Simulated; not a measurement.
# Thermal expansion of BP

BP (space group F4̄3m, No. 216); a = 4.548 Å. Computed with PBE phonons from the program in the quasi-harmonic approximation.

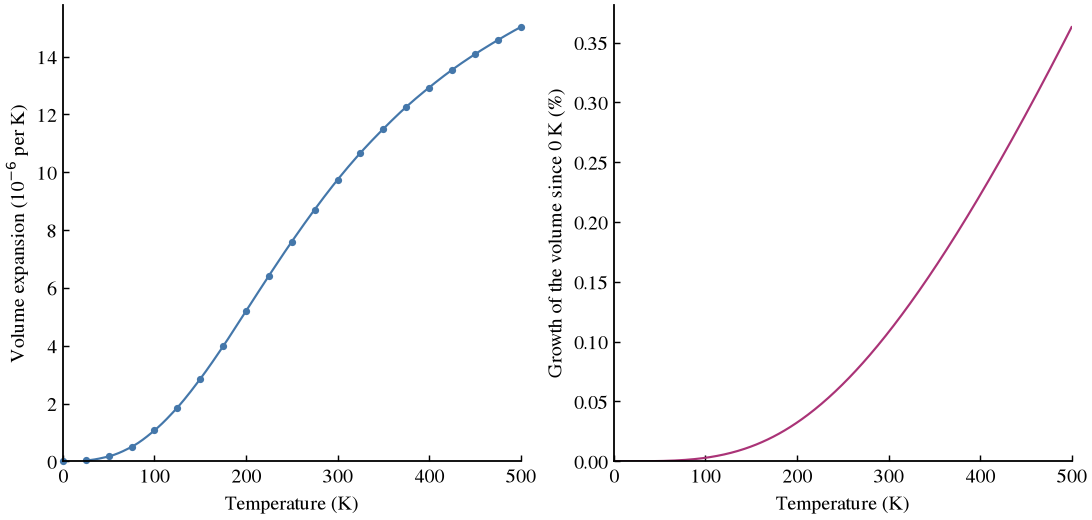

At 300 K the volume grows by 9.7 × 10⁻⁶ per kelvin, which is 3.2 × 10⁻⁶ for a length. From 0 to 500 K the volume grows by 0.36 % in all. The quasi-harmonic approximation behind this lets the phonons depend on the volume and on nothing else, which fails near melting.

The run (DFPT phonons, PBE, BP, 2 atoms, k-mesh 12×12×12, cutoff 420 eV, q-mesh 4×4×4) took 62 s on 2 threads of Intel Xeon 6975P-C (Granite Rapids), shared host.
